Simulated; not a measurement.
## Run report: Al2Cu, single-point calculation

- system: Al2Cu (6 atoms in the cell)
- method: DFT r2SCAN, scalar-relativistic, plane waves, PAW, no spin polarisation

The structure derives from a Materials Project entry. It belongs to a series of runs on one base structure; here: the relaxed cell repeated 2 times. Figures and captions count atoms from 1; the log counts them from 0 in places.

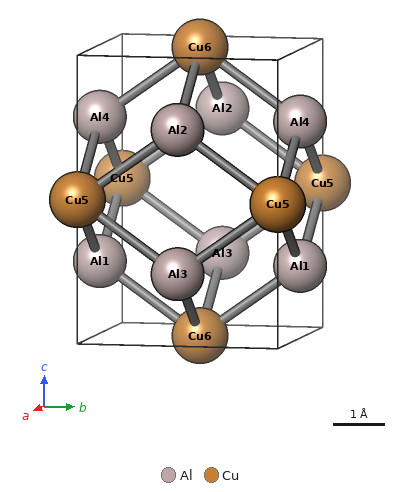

The structure as given in the input (ball-and-stick view of the cell of the calculation, seen slightly off an axis; atoms are numbered from 1 in the order of the input).

### Summary

- outcome: converged
- space group (tolerance 0.01 Å): Fm-3m (225)
- electrons treated: 50
- free energy: −15425.4087 eV
- Fermi energy: 9.374 eV
- gap on the k-point mesh: none (metallic)
- pressure: −0.02 GPa
- largest force (length of the vector): under 0.001 eV/Å
- hardware: 2 threads of Intel Xeon @ 2.50GHz (Skylake/Cascade Lake), 189 GiB of memory available, shared host
- wall time: 65 s (CPU time 70 s)
- peak memory: 0.67 GiB

### Remarks

Warnings of the run: near-symmetries of the structure were not used.

### Input
```yaml
crystal:
  lattice:
    - [-2.0273575169, 2.0273575169, 2.8669875136]
    - [2.0273575169, -2.0273575169, 2.8669875136]
    - [4.0547150338, 4.0547150338, 0.0]
  atoms:
    - { symbol: Al, position: [0.5, 0.0, 0.25] }
    - { symbol: Al, position: [0.0, 0.5, 0.75] }
    - { symbol: Al, position: [0.0, 0.5, 0.25] }
    - { symbol: Al, position: [0.5, 0.0, 0.75] }
    - { symbol: Cu, position: [0.0, 0.0, 0.5] }
    - { symbol: Cu, position: [0.5, 0.5, 0.0] }
basis:
  ecutwfc: 500
kpoints:
  mp_grid: { grid: [8, 8, 6] }
hamiltonian:
  xc: r2scan
scf:
  occupations: { method: gaussian, width: 0.15 }
output:
  forces: true
  stress: true
  eigenvalues: true
  write_density: true
  write_potential: true
  elf: true
  volumetric_format: npy
```

Launched with:
```bash
dft run input.yaml --threads 2 --pin off --max-ram 5120MiB --backend cpu --events-out ev --progress --plain --runs-dir out
```

### The program's output
```
Warning: 16 symmetry operations that the atoms keep within the bar at which the run's group was sought (crystal.symmetry.tolerance 1.0e-5, or twice it) were not taken beside the 16 unitary ones that the detection took (of a slab, those that keep its plane). If the more symmetric cell is meant, write the vectors of crystal.lattice to more decimals, or, with the positions in fractional coordinates, give it by lengths and angles (which lays the cell in the standard orientation, to which the deck's other Cartesian keys then refer), with the lengths that are meant to be equal typed equal, the angles likewise, and each angle that the symmetry fixes typed at its exact value (of a frozen-density pass: in the run whose state it reads). The detection then takes those 16 too, where the atoms keep them as a group. The lattice (crystal.lattice as typed, or as saved on a frozen-density pass laid at its state's geometry) misses each of them by more than the tolerance, the farthest off changing a squared length by the fraction 9.0e-5. The run does not impose them: its cell is that one, or, where this deck is also told that its lattice was moved onto its group, that cell laid onto the operations that were taken. If the cell is strained on purpose, what lies past the tolerance is rightly left out.
Engine: dft, x86_64-unknown-linux-gnu
Pseudopotentials: kind: paw
Pseudopotential: Al, paw, valence charge 3, recommended cutoff 500 eV (meta_gga), Al.paw
Pseudopotential: Cu, paw, valence charge 19, recommended cutoff 500 eV (meta_gga), Cu.paw
Functional definition: r2SCAN
  parameter k0 = 0.174
  parameter k1 = 0.065
  parameter a1 = 4.9479
  exchange = r2scan_x(k0 = k0, k1 = k1, a1 = a1)
  correlation = r2scan_c
Crystal: 6 atoms, lattice volume = 94.271 Å³
Basis set: ecut = 500 eV, 2429 PW (Γ), exchange–correlation on 120×120×180 points (64 copies of the dense FFT grid, shifted against one another)
Bands: 31, of which v1, the nominal top of the filled ones, is band 25 counted from 1 (24 counted from 0)
Symmetry: 16 space group operations
Space group: I4/mmm (ITA 139), of the structure as read, at distance tolerance 4.6e-5 Å
k-points: 84 of 384
Non-local potential: Al, projectors of the file, l = 0: 2, l = 1: 2, l = 2: 1
Non-local potential: Cu, projectors of the file, l = 0: 3, l = 1: 2, l = 2: 3, l = 3: 1
PAW form: soft (Blöchl's): semilocal exchange-correlation on the pseudo side does not see the compensation charge
PAW frozen core: Al, regenerated for the run's functional (the file was generated under x = pbe(κ = 0.804, μ = 0.2195149727645171), c = pbe(β = 0.06672455060314922))
PAW frozen core: Cu, regenerated for the run's functional (the file was generated under x = pbe(κ = 0.804, μ = 0.2195149727645171), c = pbe(β = 0.06672455060314922))
PAW one-centre angular grid: Al, 302 points (default); XC on 160 Gauss nodes
PAW one-centre angular grid: Cu, 590 points (default); XC on 160 Gauss nodes
Initial density: superposition of atomic densities (neutral atoms: chi_scale 0, normalization atom), corrected by the library's trained network
Initial wavefunctions: pseudopotential atomic-orbital guess
Functional: x = r2scan, c = r2scan; τ floored in thin density (d = 2e-4 eV/Å³)
SCF iter   1: F=—  HF=-15425.402277 eV  |F-HF|=—  |Δ(HF+E_count)|=         —  Δρ=2.27e-2  dr2=3.50e-1  dr2_τ=2.25e-2  ethr=1.77e-3  ⟨swp⟩=6.7  Hψ=11818  notcnv=0  defer=3
preconditioner: auto → Resta (q_TF=auto, 2.455 Å⁻¹)  ε∞=9.1  [insulator: Δε(μ)=0.218 eV  Ē_g=7.856 eV  σ=0.150 eV  W_gap=0.62  n_scr=28 (ndim 8)  ℏωp=22.3 eV  f_vac=0.001  D(μ)=0.99/eV (n_scr^D=2)  ε∞_Penn≈9.1]
SCF iter   2: F=—  HF=-15425.474327 eV  |F-HF|=—  |Δ(HF+E_count)|=   7.21e-2  Δρ=2.12e-2  dr2=2.26e-1  dr2_τ=1.89e-3  ethr=7.01e-4  ⟨swp⟩=2.1  Hψ=4966  notcnv=0  defer=103
preconditioner: auto → Kerker (q_TF=auto, 2.455 Å⁻¹)  [metal: Δε(μ)=0.179 eV  Ē_g=7.575 eV  σ=0.150 eV  W_gap=0.49  n_scr=28 (ndim 8)  ℏωp=22.3 eV  f_vac=0.000  D(μ)=0.91/eV (n_scr^D=2)]
SCF iter   3: F=—  HF=-15425.413494 eV  |F-HF|=—  |Δ(HF+E_count)|=   6.08e-2  Δρ=3.58e-3  dr2=1.72e-2  dr2_τ=4.58e-5  ethr=4.51e-4  ⟨swp⟩=2.0  Hψ=4111  notcnv=0  defer=103
SCF iter   4: F=—  HF=-15425.408563 eV  |F-HF|=—  |Δ(HF+E_count)|=   4.93e-3  Δρ=1.42e-3  dr2=1.09e-3  dr2_τ=2.04e-5  ethr=3.44e-5  ⟨swp⟩=2.2  Hψ=4647  notcnv=0  defer=103
SCF iter   5: F=—  HF=-15425.408722 eV  |F-HF|=—  |Δ(HF+E_count)|=   1.59e-4  Δρ=5.46e-4  dr2=3.03e-4  dr2_τ=1.31e-6  ethr=2.17e-6  ⟨swp⟩=2.0  Hψ=3340  notcnv=0  defer=103
SCF iter   6: F=—  HF=-15425.408690 eV  |F-HF|=—  |Δ(HF+E_count)|=   3.20e-5  Δρ=2.33e-4  dr2=6.81e-5  dr2_τ=2.16e-7  ethr=6.06e-7  ⟨swp⟩=2.0  Hψ=3922  notcnv=0  defer=103
SCF iter   7: F=—  HF=-15425.408688 eV  |F-HF|=—  |Δ(HF+E_count)|=   2.67e-6  Δρ=8.01e-5  dr2=8.45e-6  dr2_τ=2.19e-8  ethr=1.36e-7  ⟨swp⟩=1.4  Hψ=2957  notcnv=0  defer=103
SCF iter   8: F=—  HF=-15425.408687 eV  |F-HF|=—  |Δ(HF+E_count)|=   2.52e-7  Δρ=1.89e-5  dr2=5.38e-7  dr2_τ=1.86e-9  ethr=1.69e-8  ⟨swp⟩=2.3  Hψ=3729  notcnv=0  defer=103
SCF iter   9: F=-15425.408687 eV  HF=-15425.408687 eV  |F-HF|=8.55e-9  |Δ(HF+E_count)|=   7.93e-8  Δρ=3.34e-6  dr2=1.65e-8  dr2_τ=4.00e-11  ethr=2.00e-10  ⟨swp⟩=12.8  Hψ=17144  notcnv=0
SCF 1 converged in 9 iterations: F = -15425.408687 eV  dr2 = 1.65e-8
  greatest PAW one-centre occupation: 1.000 electrons in one spin orbital (limit 2), on the Cu atom at site 5 (counted from 0), in its partial waves of l = 0
```

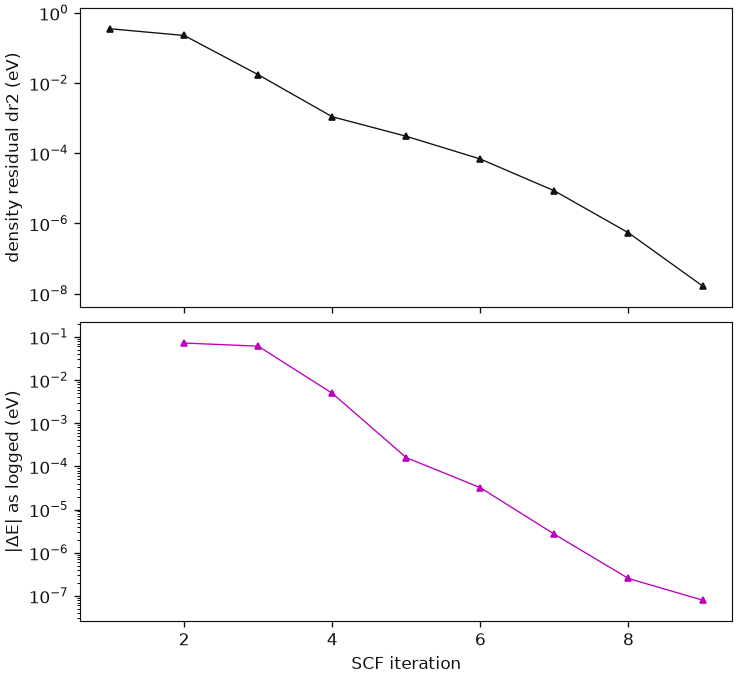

Convergence of the self-consistent field: density residual dr2 and size of the energy change against the SCF iteration. The residual falls at every step.

```
SCF converged after 9 iterations
Free energy (F): -15425.408687 eV
Harris-Foulkes:  -15425.408687 eV  (|F-HF|=8.55e-9)
Internal energy: -15425.398129 eV  (E = F + TS)
E sigma→0 (E₀):  -15425.403408 eV
Entropy (-TS):   -0.010559 eV (-1.760 meV/atom)
Fermi energy:    9.373618 eV
--- Per-component energies (eV) ---
  E_band       = -1035.936620
  E_kinetic    = 692.938846
  E_local      = -11792.412764  (includes V_loc(G=0)·N_el)
  E_nonlocal   = 808.873973
  E_hartree    = 5287.759497
  E_xc         = -317.698705
  E_vxc        = -380.113078  (∫ρ·V_xc dr)
  E_paw        = -5231.970198  (= ΣΔE_a)
  E_vpaw       = -965.013362  (= ΣTr[D̂ρ^β])
  E_aug_tail   = 0.000293  (compensation charges beyond the density's cutoff)
  E_vtau       = 24.285681  (kinetic-family band-sum trace: ∫τ·v_τ [+ j·A + Jᵃ·Aᵃ] dr)
  E_ewald      = -4872.046422
  E_core_change = -0.842648  (= ΣΔE_core)
  E_smearing   = -0.010559  (= −TS)
  E_closure    = -0.000000  (closes the sum)
  Σ components = -15425.408687   (vs F -15425.408687, Δ=0.00e0)
--- Forces (eV/Å), atoms counted from 1 ---
  atom   1  Al     0.00000000    -0.00000000    -0.00000000
  atom   2  Al     0.00000000     0.00000000    -0.00000000
  atom   3  Al     0.00000000    -0.00000000    -0.00000000
  atom   4  Al    -0.00000000    -0.00000000    -0.00000000
  atom   5  Cu     0.00000000     0.00000000    -0.00000000
  atom   6  Cu     0.00000000     0.00000000    -0.00000000
  max |Σ_I F_I| component: 2.78e-17 eV/Å
--- Stress (GPa, compression-positive) ---
        0.003012       0.085641       0.000000
        0.085641       0.003012      -0.000000
        0.000000       0.000000      -0.077144
  P = ⅓ Tr σ = -0.0237 GPa (-0.237 kbar)
--- Band table (eV; the first three rows and the last of 84) ---
  k-point 0: bands = ["-108.4409", "-108.4409", "-64.2300", "-64.2300", "-64.2300", "-64.2299", "-64.2287", "-64.2286", "-1.4948", "2.8804", "3.1254", "4.0216", "4.6005", "4.6015", "4.6015", "5.1553", "5.1554", "5.1756", "5.1769", "5.3507", "5.4369", "7.1719", "7.1723", "9.9365", "11.1027", "12.3339", "12.3343", "12.3353", "12.4696", "12.4704", "12.4709"]
  k-point 1: bands = ["-108.4409", "-108.4409", "-64.2300", "-64.2300", "-64.2300", "-64.2300", "-64.2287", "-64.2286", "-1.3626", "1.7066", "4.0607", "4.2001", "4.5624", "4.6217", "4.6217", "5.0844", "5.0845", "5.1528", "5.1873", "5.3390", "5.7780", "7.3768", "7.3772", "10.0113", "10.9797", "10.9801", "11.2082", "11.8392", "11.9769", "14.0078", "14.0083"]
  k-point 2: bands = ["-108.4409", "-108.4409", "-64.2300", "-64.2300", "-64.2300", "-64.2300", "-64.2287", "-64.2286", "-0.9677", "0.5838", "4.1675", "4.4576", "4.6838", "4.6839", "4.7531", "4.9350", "4.9351", "5.0811", "5.2193", "5.3068", "7.0487", "7.9267", "7.9271", "9.7557", "9.7561", "10.2426", "10.5515", "11.2397", "11.5428", "13.2338", "15.7328"]
  k-point 83: bands = ["-108.4409", "-108.4409", "-64.2301", "-64.2301", "-64.2301", "-64.2301", "-64.2286", "-64.2286", "3.4944", "3.4944", "3.4948", "3.4948", "3.8910", "3.8910", "4.2781", "4.2781", "5.1546", "5.1546", "5.3783", "5.3783", "5.6229", "5.6229", "5.6232", "5.6232", "6.7834", "6.7834", "13.8245", "13.8245", "13.8251", "13.8251", "14.8045"]
```

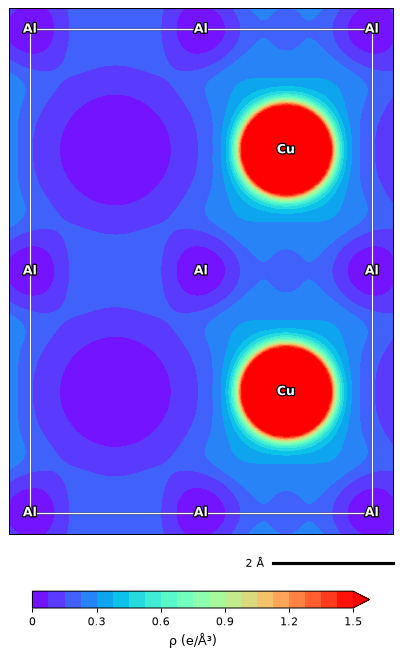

Valence pseudo-density on the (110) plane of the conventional cell. The section cuts through Al and Cu sites. Al–Cu (2.48 Å): the density is about 0.32 e/Å³ at the midpoint. Away from the nuclei the density in this plane falls to 0.02 e/Å³ at its lowest. In a PAW calculation such maps are meaningful between the atoms, not at the nuclei.

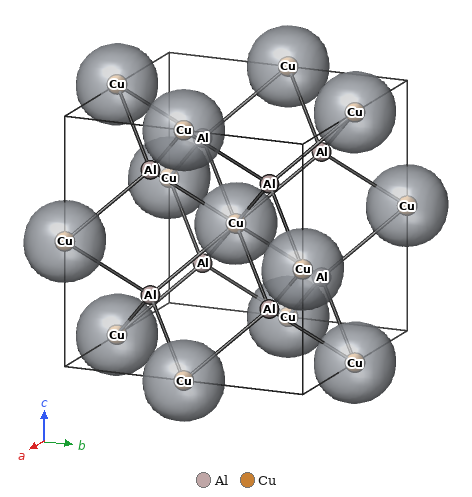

Isosurface of the valence charge density (pseudo) at 0.6 e/Å³ (grey), seen slightly off an axis. Sticks mark near contacts. The outline is the cell set on symmetry axes. At this value the density breaks into separate islands; it holds about 65 % of the electrons treated as valence (semicore included). It is pinched off along the Al–Cu (2.48 Å) contacts. On the grid the lowest density along these lines, outside the cores, is 0.27 e/Å³ (Al–Cu, 2.48 Å).
